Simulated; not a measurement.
# HfO₂: phonon dispersion

HfO₂ in the tetragonal space group P4₂/mnm, with a = 4.789 Å and c = 3.186 Å. The plot shows phonons computed with LDA by linear response on a 2 × 2 × 4 mesh of wavevectors, at the computed lattice constants. The density of states beside it is slightly smoothed.

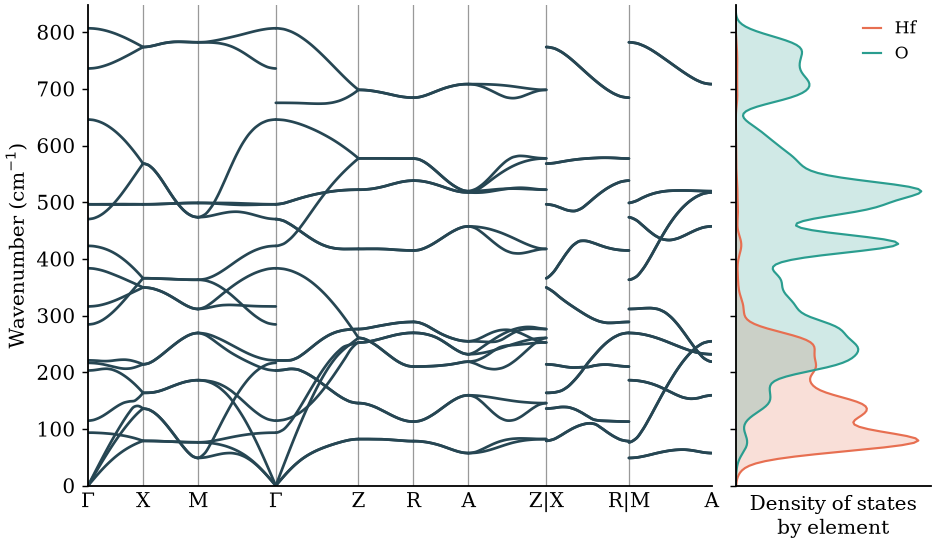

With six atoms in the primitive cell there are 18 branches, three of them acoustic. The top of the dispersion is 807 cm⁻¹, reached at Γ. In the lowest 30 % of the frequency range Hf has 73 % of the density of states, in the highest quarter O has 98 %. Along Γ–Z, for example, the two lowest branches coincide: they are the transverse acoustic pair, which reaches 82.2 cm⁻¹ at Z. With these modes the heat capacity at 300 K is 77 % of the Dulong–Petit value.

This is not the usual form of HfO₂, which has the space group P2₁/c.

The run (DFPT phonons, LDA, HfO2, 6 atoms, k-mesh 4×4×8, cutoff 420 eV, q-mesh 2×2×4) took 3.4 min on 2 threads of AMD EPYC 9R45 (Zen 5), shared host.
